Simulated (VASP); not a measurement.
# The band structure of LaC₂, by element

LaC₂ in the tetragonal space group I4/mmm, with a = 3.932 Å and c = 6.568 Å. Calculated in VASP with the r²SCAN functional (7 × 7 × 7 k-points). The size of the dots shows how much of each state lies on each element, as shares of the weight projected on atoms.

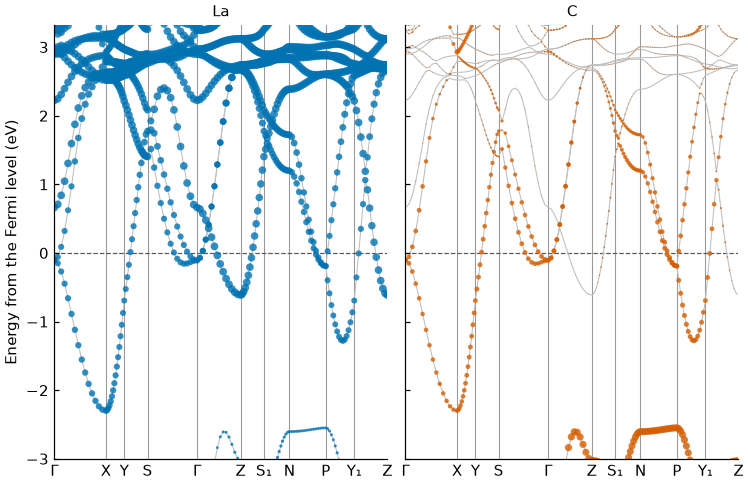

Within 0.3 eV of the Fermi level the states on these lines have 69 % of their weight on La and 31 % on C.

Measured cost: 7.2 min on 2 MPI ranks of AMD EPYC 7R43 (Zen 3), shared host (VASP, SCF and bands, r2SCAN+rVV10, LaC2, 3 atoms, k-mesh 7×7×7, cutoff 520 eV).
